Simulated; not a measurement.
Ir3F (slab)

The calculation's input:

```
crystal:
  lattice:
    - [2.7082563871, 0.0, 0.0]
    - [-1.3541281936, 2.3454188312, 0.0]
    - [0.0, 0.0, 21.2985606265]
  atoms:
    - { symbol: Ir, position: [0.6666666667, 0.3333333333, 0.1878061185] }
    - { symbol: Ir, position: [0.3333333333, 0.6666666667, 0.2887196036] }
    - { symbol: Ir, position: [0.0, 0.0, 0.389630115] }
    - { symbol: F, position: [0.4444444444, -0.4444444444, 0.473673353], spin: 1.0 }
basis:
  ecutwfc: 420
kpoints:
  mp_grid: { grid: [12, 12, 1] }
hamiltonian:
  xc: pbesol
  pseudopotentials: { kind: paw, paw: { folder: soft_1 } }
scf:
  occupations: { method: gaussian, width: 0.1 }
output:
  forces: true
  eigenvalues: true
  populations: true
  write_density: true
  write_potential: true
  elf: true
  volumetric_format: npy
magnetization:
  spin_polarized: true
efield:
  axis: 3
  dipole_correction: true
  ramp_width: 0.04
```

Run with:

```sh
dft run input.yaml --threads 1 --pin off --max-ram 3072MiB --backend cpu --events-out ev --progress --plain --runs-dir out
```

A point of a scan over the structure, not its minimum; not relaxed (largest force 1.4 eV/Å); PAW files of the earlier set (soft_1); the program warned that a starting moment wasn't kept; spin-polarised, but the moments vanished.

Theory: DFT PBEsol, scalar-relativistic, plane waves, PAW.

In a PAW calculation such maps are meaningful between the atoms, not at the nuclei.

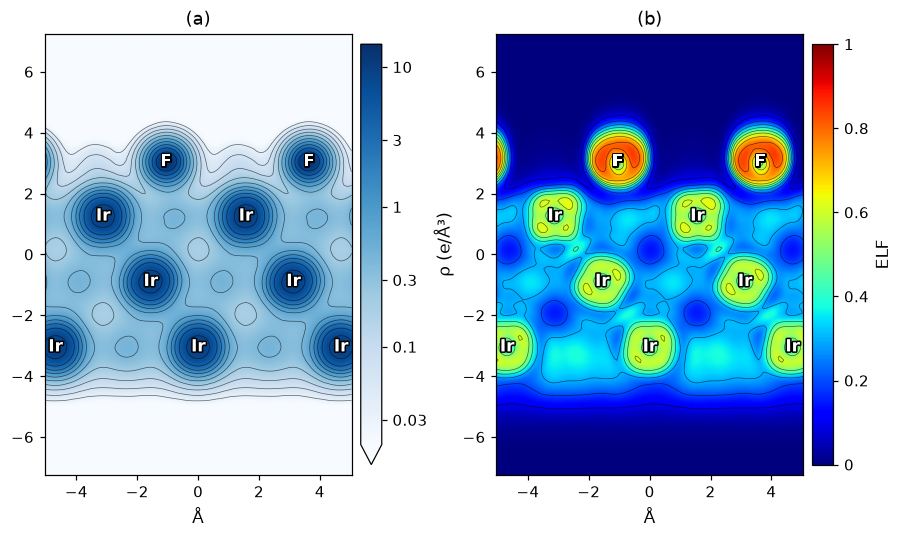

Figure 1. (a) valence pseudo-density; (b) ELF on the (110) plane of the calculation cell, a cut from vacuum to vacuum.

Q: Interpret the plot.

A:
- Atoms in the plane: Ir and F.
- The density dies away to nearly zero in the vacuum.
- The features right at Ir lie inside the PAW spheres, where the map follows smoothed inner orbitals and isn't to be read closely.

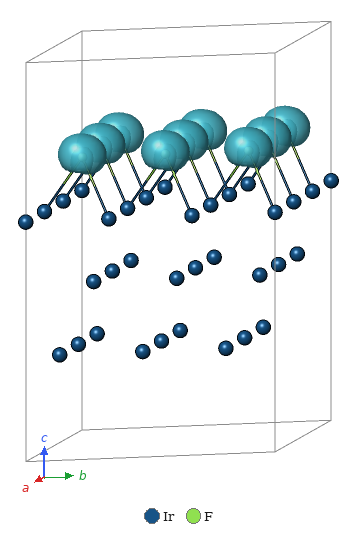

Figure 2. Isosurface of the electron localisation function at 0.75 (cyan), seen slightly off an axis. Core shells and regions of very low density are left out. Sticks mark near contacts.

Q: Where are the electrons localised?

A: The surface consists of one region wrapped around F (its valence shell), counted in one cell of 4 atoms. Counts are for one cell; the picture repeats the cell along the surface.


Ir–F (2.26 Å): the ELF is about 0.15 at the midpoint; no localised pair shows between them.

Q: Metal or insulator at this level of theory?

A: It is gapless in this calculation (a metal or semimetal).

Timing: the PBEsol single point behind this (4 atoms in its input) took 71 s of wall time on one thread of Arm Neoverse V1, with a peak memory of 0.53 GiB. The host was shared, so the time is rough. The program was a development build.
